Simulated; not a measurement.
**C₂H₅BO: one molecule under many settings**

Aim: run C₂H₅BO under a spread of inputs, and see what each costs and gives.

Program: an electronic-structure code, Gaussian basis. Level of theory: the settings change from run to run. These are calculated values, not measurements.

## 1. The relaxed structure

The geometry comes from an earlier relaxation with PBE0-D4 in a triple-zeta def2 set; it is a stationary point, not always the lowest conformer.

SMILES `OC1BC1`, 9 atoms, charge 0, spin multiplicity 1.

Atoms are counted from 1 here; the program's logs count them from 0.

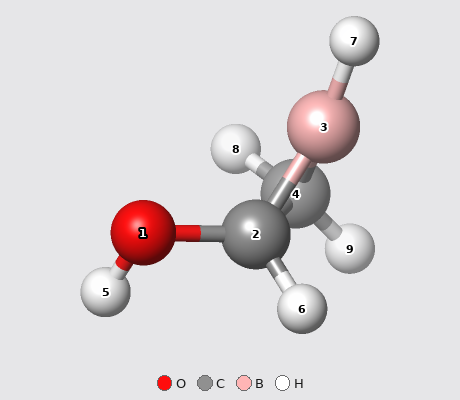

The geometry (oxygen red, carbon grey, boron pink, hydrogen white); atoms are numbered from 1 in the order of the file.

## 2. wB97/cc-pVTZ-DK

in.yaml reads:

```yaml
crystal:
  periodic: [false, false, false]
  atoms:
    - {symbol: O, position_ang: [-0.372936, 0.864324, -1.430612]}
    - {symbol: C, position_ang: [0.128053, 0.597237, -0.154851]}
    - {symbol: B, position_ang: [1.101823, -0.550067, 0.091449]}
    - {symbol: C, position_ang: [-0.310674, -0.630730, 0.663089]}
    - {symbol: H, position_ang: [-1.275294, 1.183615, -1.335334]}
    - {symbol: H, position_ang: [0.243923, 1.472525, 0.489907]}
    - {symbol: H, position_ang: [2.100811, -1.121494, -0.186122]}
    - {symbol: H, position_ang: [-0.899491, -1.400449, 0.159306]}
    - {symbol: H, position_ang: [-0.627717, -0.461161, 1.685970]}
basis:
  gaussian: {orbitals: cc-pVTZ-DK}
hamiltonian: {xc: {name: wB97}}
output: {forces: true}
```

Launch:

```bash
$ dft run in.yaml --threads 2 --pin off --events-out ev --progress --plain --max-ram 4352MiB
```

Log (excerpt; [...] marks lines left out):

```text
Functional definition: wB97
  name "wB97"
  cite "Chai & Head-Gordon, J. Chem. Phys. 128, 084106 (2008) doi:10.1063/1.2834918"
  cite "Becke, J. Chem. Phys. 107, 8554 (1997) doi:10.1063/1.475007"
[...]
  # The coefficients of nought are those of the uniform gas.
[...]
      + integral(e_c_pw_opposite_spin*poly(b97_u_opposite, 1, cos1, cos2, cos3, cos4))
1010 factors; their error is unknown
327 factors; integrals over basis functions are off by at most 2.4e-5 eV
[...]
mean field -4879.97202511 eV, -179.3356641589 hartree, gradient 2.1e-5 eV, S^2 0.000000; 0 other end points of the search recorded, 0 dependent functions left out
[...]
reference -4879.97201521 eV, -179.3356637951 hartree; 15, 15 occupied and 175, 175 virtual orbitals, 1010 factors
Total energy: -4879.97201521 eV, -179.3356637951 hartree
Relativity: scalar
Atom 0 at    -0.372936     0.864324    -1.430612 Å, force    -0.200734     0.057226    -0.266350 eV/Å
Atom 1 at     0.128053     0.597237    -0.154851 Å, force     0.057630     0.111593     0.284421 eV/Å
Atom 2 at     1.101823    -0.550067     0.091449 Å, force     0.191814    -0.097411    -0.031003 eV/Å
Atom 3 at    -0.310674    -0.630730     0.663089 Å, force    -0.176803    -0.090047     0.079569 eV/Å
Atom 4 at    -1.275294     1.183615    -1.335334 Å, force     0.075143    -0.028827    -0.012045 eV/Å
Atom 5 at     0.243923     1.472525     0.489907 Å, force    -0.010774    -0.032549    -0.027685 eV/Å
Atom 6 at     2.100811    -1.121494    -0.186122 Å, force     0.006885     0.006996     0.014036 eV/Å
Atom 7 at    -0.899491    -1.400449     0.159306 Å, force     0.015710     0.073476    -0.010405 eV/Å
Atom 8 at    -0.627717    -0.461161     1.685970 Å, force     0.041128    -0.000458    -0.030537 eV/Å
Dipole moment:    -0.224035     0.040905     0.286037 e Å
```

Wall time 8.5 s (2 threads of Arm Neoverse V1, shared host); peak memory 0.29 GiB.

Largest force 0.338 eV/Å, dipole 1.76 D.

## 3. wB97M-V/6-31G*

Options: atoms shaken by 0.15 Å, high accuracy, the search for lower states set to full.

in.yaml reads:

```yaml
crystal:
  periodic: [false, false, false]
  atoms:
    - {symbol: O, position_ang: [-0.278219, 0.760878, -1.486259]}
    - {symbol: C, position_ang: [-0.050751, 0.475751, 0.022640]}
    - {symbol: B, position_ang: [0.956404, -0.914410, -0.092985]}
    - {symbol: C, position_ang: [-0.381746, -0.680582, 0.702738]}
    - {symbol: H, position_ang: [-1.218083, 1.108298, -1.563314]}
    - {symbol: H, position_ang: [0.120608, 1.446369, 0.597764]}
    - {symbol: H, position_ang: [2.175372, -1.126949, -0.093819]}
    - {symbol: H, position_ang: [-0.819678, -1.401991, 0.212887]}
    - {symbol: H, position_ang: [-0.776209, -0.272003, 1.439517]}
basis:
  gaussian: {orbitals: "6-31G*"}
hamiltonian: {xc: {name: wB97M-V}}
accuracy: high
scf: {lower_state_search: full}
output: {forces: true}
```

The command is unchanged.

Log (excerpt; [...] marks lines left out):

```text
Functional definition: wB97M-V
  name "wB97M-V"
  cite "Mardirossian & Head-Gordon, J. Chem. Phys. 144, 214110 (2016) doi:10.1063/1.4952647"
  cite "Becke, J. Chem. Phys. 107, 8554 (1997) doi:10.1063/1.475007"
  cite "Vydrov & Van Voorhis, J. Chem. Phys. 133, 244103 (2010) doi:10.1063/1.3521275"
  # Of w^i u^j: cxij and so on, Table III.
[...]
  gx(w, u) = 1 - cx + cx01*u + cx10*w
  gss(w, u) = css00 + css04*u^4 + css10*w + css20*w^2 + css43*w^4*u^3
  gos(w, u) = cos00 + cos10*w + (cos20 + cos21*u)*w^2 + (cos60 + cos61*u)*w^6
[...]
      + integral(e_c_pw_mod_opposite_spin*gos(b97_w_opposite, b97_u_opposite)) + vv10(b, c)
1639 factors; integrals over basis functions are off by at most 3.3e-9 eV
299 factors; integrals over basis functions are off by at most 1.6e-9 eV
[...]
Total energy: -4870.22460192 eV, -178.9774529636 hartree
Atom 0 at    -0.278219     0.760878    -1.486259 Å, force    -1.851516     0.003406     2.443211 eV/Å
Atom 1 at    -0.050751     0.475751     0.022640 Å, force     4.512676     3.483371    -6.830270 eV/Å
Atom 2 at     0.956404    -0.914410    -0.092985 Å, force     0.554258     4.726712     4.054517 eV/Å
Atom 3 at    -0.381746    -0.680582     0.702738 Å, force     4.645524    -3.147429    -3.957214 eV/Å
Atom 4 at    -1.218083     1.108298    -1.563314 Å, force     1.179950    -0.514140     0.020575 eV/Å
Atom 5 at     0.120608     1.446369     0.597764 Å, force    -0.022889    -1.568320    -0.809560 eV/Å
Atom 6 at     2.175372    -1.126949    -0.093819 Å, force    -1.474847    -0.584902    -0.857015 eV/Å
Atom 7 at    -0.819678    -1.401991     0.212887 Å, force    -4.142727    -3.871659    -2.514543 eV/Å
Atom 8 at    -0.776209    -0.272003     1.439517 Å, force    -3.400431     1.472961     8.450298 eV/Å
Dipole moment:    -0.344696    -0.102681     0.215270 e Å
```

Wall time 35 s (2 threads of Arm Neoverse V1, shared host); peak memory 0.41 GiB.

Largest force 9.227 eV/Å, dipole 2.01 D.

## 4. B2PLYP/aug-pcseg-2

Set apart from the defaults: the search for lower states set to light.

in.yaml reads:

```yaml
crystal:
  periodic: [false, false, false]
  atoms:
    - {symbol: O, position_ang: [-0.372936, 0.864324, -1.430612]}
    - {symbol: C, position_ang: [0.128053, 0.597237, -0.154851]}
    - {symbol: B, position_ang: [1.101823, -0.550067, 0.091449]}
    - {symbol: C, position_ang: [-0.310674, -0.630730, 0.663089]}
    - {symbol: H, position_ang: [-1.275294, 1.183615, -1.335334]}
    - {symbol: H, position_ang: [0.243923, 1.472525, 0.489907]}
    - {symbol: H, position_ang: [2.100811, -1.121494, -0.186122]}
    - {symbol: H, position_ang: [-0.899491, -1.400449, 0.159306]}
    - {symbol: H, position_ang: [-0.627717, -0.461161, 1.685970]}
basis:
  gaussian: {orbitals: aug-pcseg-2}
hamiltonian: {xc: {name: B2PLYP}}
scf: {lower_state_search: light}
```

The command is unchanged.

Log (excerpt; [...] marks lines left out):

```text
Functional definition: B2PLYP
  name "B2PLYP"
  cite "Grimme, J. Chem. Phys. 124, 034108 (2006) doi:10.1063/1.2148954"
  cite "Becke, Phys. Rev. A 38, 3098 (1988) doi:10.1103/PhysRevA.38.3098"
  cite "Lee, Yang & Parr, Phys. Rev. B 37, 785 (1988) doi:10.1103/PhysRevB.37.785"
[...]
1822 factors; integrals over basis functions are off by at most 9.3e-4 eV
[...]
mean field -4868.45232341 eV, -178.9123229297 hartree, gradient 5.2e-6 eV, S^2 0.000000; 0 other end points of the search recorded, 0 dependent functions left out
4 core orbitals not correlated: weight in the atoms' cores, before any rotation towards them, 1.000 or more for the frozen orbitals, at most 0.000 for the correlated occupied ones
reference -4868.45250410 eV, -178.9123295699 hartree; 11, 11 occupied and 284, 284 virtual orbitals, 1822 factors
second order -21.88483247 eV of doubles, -0.00000000 eV of singles
Total energy: -4874.36140886 eV, -179.1294778149 hartree
```

Wall time 16 s (2 threads of Arm Neoverse V1, shared host); peak memory 1.1 GiB.

## 5. BHLYP/ANO-RCC-VTZP

Changes to in.yaml since step 4:

```diff
@@ -13,4 +13,3 @@
 basis:
-  gaussian: {orbitals: aug-pcseg-2}
-hamiltonian: {xc: {name: B2PLYP}}
-scf: {lower_state_search: light}
+  gaussian: {orbitals: ANO-RCC-VTZP}
+hamiltonian: {xc: {name: BHLYP}}
```

Launched as before.

Log:

```text
Functional definition: BHLYP
  name "BHLYP"
  cite "Becke, J. Chem. Phys. 98, 1372 (1993) doi:10.1063/1.464304"
  cite "Becke, Phys. Rev. A 38, 3098 (1988) doi:10.1103/PhysRevA.38.3098"
  cite "Lee, Yang & Parr, Phys. Rev. B 37, 785 (1988) doi:10.1103/PhysRevB.37.785"
  parameter a = 0.5
  exchange = (1 - a)*b88_x + a*exact_x
  correlation = lyp_c
1347 factors; their error is unknown
mean field evaluation 1: about -4872.8211 eV, gradient 5.2e1 eV
mean field evaluation 2: about -4873.0554 eV, gradient 5.2e1 eV
mean field evaluation 4: about -4878.4159 eV, gradient 2.6e0 eV
mean field evaluation 8: about -4878.4393 eV, gradient 4.6e-2 eV
mean field evaluation 16: about -4878.4393 eV, gradient 3.9e-5 eV
mean field -4878.43931586 eV, -179.2793381330 hartree, gradient 3.9e-5 eV, S^2 0.000000; 0 other end points of the search recorded, 0 dependent functions left out
reference -4878.43951302 eV, -179.2793453783 hartree; 15, 15 occupied and 175, 175 virtual orbitals, 1347 factors
Total energy: -4878.43951302 eV, -179.2793453783 hartree
Relativity: scalar
```

Wall time 4.8 s (2 threads of Arm Neoverse V1, shared host); peak memory 0.34 GiB.

## 6. BCCD(T)/def2-mTZVPP

This run has multiplicity 3, restricted open-shell orbitals.

Changes to in.yaml since step 5:

```diff
@@ -13,3 +13,5 @@
 basis:
-  gaussian: {orbitals: ANO-RCC-VTZP}
-hamiltonian: {xc: {name: BHLYP}}
+  gaussian: {orbitals: def2-mTZVPP}
+magnetization: {spin_polarized: false, initial_magnetization: 2}
+hamiltonian: {xc: {name: HF}}
+correlation: {method: bccd_t}
```

Same command.

Log (excerpt; [...] marks lines left out):

```text
Functional definition: HF
  name "HF"
  cite "Fock, Z. Phys. 61, 126 (1930) doi:10.1007/BF01340294"
  parent pbe
[...]
984 factors; integrals over basis functions are off by at most 1.1e-3 eV
[...]
mean field -4844.77393341 eV, -178.0421581470 hartree, gradient 1.6e-6 eV, S^2 2.000000; 3 other end points of the search recorded, 0 dependent functions left out
[...]
4 core orbitals not correlated: weight in the atoms' cores, before any rotation towards them, 1.000 or more for the frozen orbitals, at most 0.000 for the correlated occupied ones
reference -4844.77393341 eV, -178.0421581470 hartree; 12, 10 occupied and 90, 92 virtual orbitals, 984 factors
second order -15.48681486 eV of doubles, -0.10155265 eV of singles
cycle   1  -15.97409685 eV  change   -3.8e-1 eV  update   9.6e-2
[...]
cycle  18  -16.49186283 eV  change   -2.2e-6 eV  update   4.5e-6
perturbative correction -0.66208996 eV, -0.0243313571 hartree
Total energy: -4861.92788620 eV, -178.6725542847 hartree
```

Run time: 42 s. Hardware: 2 threads of Arm Neoverse V1, shared host; peak memory 1.3 GiB.

## 7. B97/def2-SVPD

This run has coordinates scaled by 1.25.

in.yaml reads:

```yaml
crystal:
  periodic: [false, false, false]
  atoms:
    - {symbol: O, position_ang: [-0.466170, 1.080405, -1.788265]}
    - {symbol: C, position_ang: [0.160067, 0.746546, -0.193564]}
    - {symbol: B, position_ang: [1.377279, -0.687584, 0.114311]}
    - {symbol: C, position_ang: [-0.388342, -0.788413, 0.828861]}
    - {symbol: H, position_ang: [-1.594118, 1.479519, -1.669168]}
    - {symbol: H, position_ang: [0.304904, 1.840656, 0.612384]}
    - {symbol: H, position_ang: [2.626014, -1.401868, -0.232652]}
    - {symbol: H, position_ang: [-1.124363, -1.750561, 0.199133]}
    - {symbol: H, position_ang: [-0.784646, -0.576452, 2.107462]}
basis:
  gaussian: {orbitals: def2-SVPD}
hamiltonian: {xc: {name: B97}}
```

Same command.

Log (excerpt; [...] marks lines left out):

```text
Functional definition: B97
  name "B97"
  cite "Becke, J. Chem. Phys. 107, 8554 (1997) doi:10.1063/1.475007"
[...]
      + integral(e_c_pw_opposite_spin*poly(b97_u_opposite, cos0, cos1, cos2))
1002 factors; their error is unknown
[...]
mean field -4864.11830519 eV, -178.7530506979 hartree, gradient 7.5e-5 eV, S^2 0.000000; 0 other end points of the search recorded, 0 dependent functions left out
reference -4864.11833676 eV, -178.7530518579 hartree; 15, 15 occupied and 108, 108 virtual orbitals, 1002 factors
Total energy: -4864.11833676 eV, -178.7530518579 hartree
```

Run time: 3.9 s. Hardware: 2 threads of Arm Neoverse V1, shared host.

## 8. revPBE/6-31++G**

This run has charge +1, multiplicity 2, density fitting with cc-pVTZ-jkfit, high accuracy, the search for lower states set to off.

in.yaml reads:

```yaml
crystal:
  periodic: [false, false, false]
  atoms:
    - {symbol: O, position_ang: [-0.372936, 0.864324, -1.430612]}
    - {symbol: C, position_ang: [0.128053, 0.597237, -0.154851]}
    - {symbol: B, position_ang: [1.101823, -0.550067, 0.091449]}
    - {symbol: C, position_ang: [-0.310674, -0.630730, 0.663089]}
    - {symbol: H, position_ang: [-1.275294, 1.183615, -1.335334]}
    - {symbol: H, position_ang: [0.243923, 1.472525, 0.489907]}
    - {symbol: H, position_ang: [2.100811, -1.121494, -0.186122]}
    - {symbol: H, position_ang: [-0.899491, -1.400449, 0.159306]}
    - {symbol: H, position_ang: [-0.627717, -0.461161, 1.685970]}
basis:
  gaussian: {orbitals: "6-31++G**", fitting: {mean_field: cc-pVTZ-jkfit}}
total_charge: 1
magnetization: {spin_polarized: true, initial_magnetization: 1}
hamiltonian: {xc: {name: revPBE}}
accuracy: high
scf: {lower_state_search: off}
```

Same command.

Log (excerpt; [...] marks lines left out):

```text
Functional definition: revPBE
  name "revPBE"
  cite "Zhang & Yang, Phys. Rev. Lett. 80, 890 (1998) doi:10.1103/PhysRevLett.80.890"
  cite "Perdew, Burke & Ernzerhof, Phys. Rev. Lett. 77, 3865 (1996) doi:10.1103/PhysRevLett.77.3865"
[...]
466 factors; integrals over basis functions are off by at most 2.0e-1 eV
[...]
mean field -4866.17722656 eV, -178.8287146626 hartree, gradient 6.8e-8 eV, S^2 0.752617; 0 other end points of the search recorded, 0 dependent functions left out
reference -4866.17723978 eV, -178.8287151486 hartree; 15, 14 occupied and 91, 92 virtual orbitals, 466 factors
Total energy: -4866.17723978 eV, -178.8287151486 hartree
Checks for a lower state left out: stability, starts, cluster_reference, orbital_swaps, neighbouring_geometries, increment
```

It took 2.7 s on 2 threads of Arm Neoverse V1, shared host.

⟨S²⟩ 0.753.

## 9. r2SCAN0/aug-cc-pVDZ

Options: charge +1, multiplicity 2, restricted open-shell orbitals.

Changes to in.yaml since step 8:

```diff
@@ -13,7 +13,5 @@
 basis:
-  gaussian: {orbitals: "6-31++G**", fitting: {mean_field: cc-pVTZ-jkfit}}
+  gaussian: {orbitals: aug-cc-pVDZ}
 total_charge: 1
-magnetization: {spin_polarized: true, initial_magnetization: 1}
-hamiltonian: {xc: {name: revPBE}}
-accuracy: high
-scf: {lower_state_search: off}
+magnetization: {spin_polarized: false, initial_magnetization: 1}
+hamiltonian: {xc: {name: r2SCAN0}}
```

The command is unchanged.

Log (excerpt; [...] marks lines left out):

```text
Functional definition: r2SCAN0
  name "r2SCAN0"
  cite "Bursch, Neugebauer, Ehlert & Grimme, J. Chem. Phys. 156, 134105 (2022) doi:10.1063/5.0086040"
  cite "Furness, Kaplan, Ning, Perdew & Sun, J. Phys. Chem. Lett. 11, 8208 (2020) doi:10.1021/acs.jpclett.0c02405"
  cite "Furness, Kaplan, Ning, Perdew & Sun, J. Phys. Chem. Lett. 11, 9248 (2020) doi:10.1021/acs.jpclett.0c03077"
  parent r2scan
[...]
1161 factors; their error is unknown
[...]
mean field -4864.06692209 eV, -178.7511624040 hartree, gradient 2.9e-6 eV, S^2 0.750000; 6 other end points of the search recorded, 0 dependent functions left out
reference -4864.06693694 eV, -178.7511629497 hartree; 15, 14 occupied and 122, 123 virtual orbitals, 1161 factors
Total energy: -4864.06693694 eV, -178.7511629497 hartree
```

Wall time 39 s (2 threads of Arm Neoverse V1, shared host); peak memory 0.5 GiB.

## 10. wPBEh/def2-TZVP

This run has charge -1, multiplicity 2, coordinates scaled by 0.96, the search for lower states set to off.

in.yaml reads:

```yaml
crystal:
  periodic: [false, false, false]
  atoms:
    - {symbol: O, position_ang: [-0.358019, 0.829751, -1.373387]}
    - {symbol: C, position_ang: [0.122931, 0.573348, -0.148657]}
    - {symbol: B, position_ang: [1.057750, -0.528065, 0.087791]}
    - {symbol: C, position_ang: [-0.298247, -0.605501, 0.636565]}
    - {symbol: H, position_ang: [-1.224282, 1.136271, -1.281921]}
    - {symbol: H, position_ang: [0.234166, 1.413624, 0.470311]}
    - {symbol: H, position_ang: [2.016778, -1.076634, -0.178677]}
    - {symbol: H, position_ang: [-0.863511, -1.344431, 0.152934]}
    - {symbol: H, position_ang: [-0.602608, -0.442715, 1.618531]}
basis:
  gaussian: {orbitals: def2-TZVP}
total_charge: -1
magnetization: {spin_polarized: true, initial_magnetization: 1}
hamiltonian: {xc: {name: wPBEh}}
scf: {lower_state_search: off}
output: {forces: true}
```

Launched as before.

Log (excerpt; [...] marks lines left out):

```text
Functional definition: wPBEh
  name "wPBEh"
  cite "Heyd, Scuseria & Ernzerhof, J. Chem. Phys. 118, 8207 (2003) doi:10.1063/1.1564060"
  cite "Krukau, Vydrov, Izmaylov & Scuseria, J. Chem. Phys. 125, 224106 (2006) doi:10.1063/1.2404663"
  cite "Heyd & Scuseria, J. Chem. Phys. 120, 7274 (2004) doi:10.1063/1.1668634"
  cite "Ernzerhof & Perdew, J. Chem. Phys. 109, 3313 (1998) doi:10.1063/1.476928"
  cite "Perdew, Burke & Ernzerhof, Phys. Rev. Lett. 77, 3865 (1996) doi:10.1103/PhysRevLett.77.3865"
  parent pbe
[...]
900 factors; their error is unknown
78 factors; integrals over basis functions are off by at most 3.1e-7 eV
[...]
mean field -4872.16987479 eV, -179.0489404231 hartree, gradient 8.9e-6 eV, S^2 0.754183; 0 other end points of the search recorded, 0 dependent functions left out
[...]
Atom 0 at    -0.358019     0.829751    -1.373387 Å, force     0.491740     0.141795    -3.228823 eV/Å
Atom 1 at     0.122931     0.573348    -0.148657 Å, force     0.927494    -0.004110     0.816950 eV/Å
Atom 2 at     1.057750    -0.528065     0.087791 Å, force     3.260482    -0.483300     0.217040 eV/Å
Atom 3 at    -0.298247    -0.605501     0.636565 Å, force    -1.457242    -0.806465     0.287409 eV/Å
Atom 4 at    -1.224282     1.136271    -1.281921 Å, force    -2.415100     0.879461     0.055242 eV/Å
Atom 5 at     0.234166     1.413624     0.470311 Å, force    -0.054718     1.829938     0.921156 eV/Å
Atom 6 at     2.016778    -1.076634    -0.178677 Å, force     1.378051    -0.830999    -0.432076 eV/Å
Atom 7 at    -0.863511    -1.344431     0.152934 Å, force    -1.451881    -0.981545    -0.740226 eV/Å
Atom 8 at    -0.602608    -0.442715     1.618531 Å, force    -0.678827     0.255225     2.103328 eV/Å
Dipole moment:    -0.891891     0.471762    -0.098045 e Å
Checks for a lower state left out: stability, starts, cluster_reference, orbital_swaps, neighbouring_geometries, increment
```

Run time: 3.6 s. Hardware: 2 threads of Arm Neoverse V1, shared host; peak memory 0.31 GiB.

Largest force 3.303 eV/Å, ⟨S²⟩ 0.754.

## 11. The runs in one table

```csv
level,charge,multiplicity,geometry,functions,energy (eV),time
wB97/cc-pVTZ-DK,0,1,relaxed,190,-4879.972,8.5 s
wB97M-V/6-31G*,0,1,shaken,70,-4870.225,35 s
B2PLYP/aug-pcseg-2,0,1,relaxed,299,-4874.361,16 s
BHLYP/ANO-RCC-VTZP,0,1,relaxed,190,-4878.440,4.8 s
BCCD(T)/def2-mTZVPP,0,3,relaxed,106,-4861.928,42 s
B97/def2-SVPD,0,1,scaled,123,-4864.118,3.9 s
revPBE/6-31++G**,1,2,relaxed,106,-4866.177,2.7 s
r2SCAN0/aug-cc-pVDZ,1,2,relaxed,137,-4864.067,39 s
wPBEh/def2-TZVP,-1,2,scaled,154,-4872.170,3.6 s
```

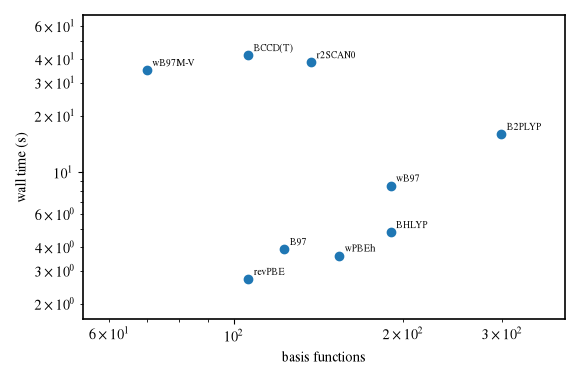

Wall time against the number of basis functions (shared host).

## 12. Outcome

| quantity | value |
| --- | --- |
| runs | 9 |
| quickest | revPBE/6-31++G**, 2.7 s |
| slowest | BCCD(T)/def2-mTZVPP, 42 s |
| spread of total energies, same state and geometry | 5.6 eV |

What this shows: Run time spans a factor of 16, from revPBE/6-31++G** to BCCD(T)/def2-mTZVPP. The jobs differ in tasks and options as well as level. The totals spread over 6 eV; they can't be compared across methods or bases. At the PBE0-D4/def2-TZVP geometry and in the same state, runs without warnings or point charges leave forces up to 0.34 eV/Å (wB97/cc-pVTZ-DK), against 9.2 eV/Å where the atoms were moved.
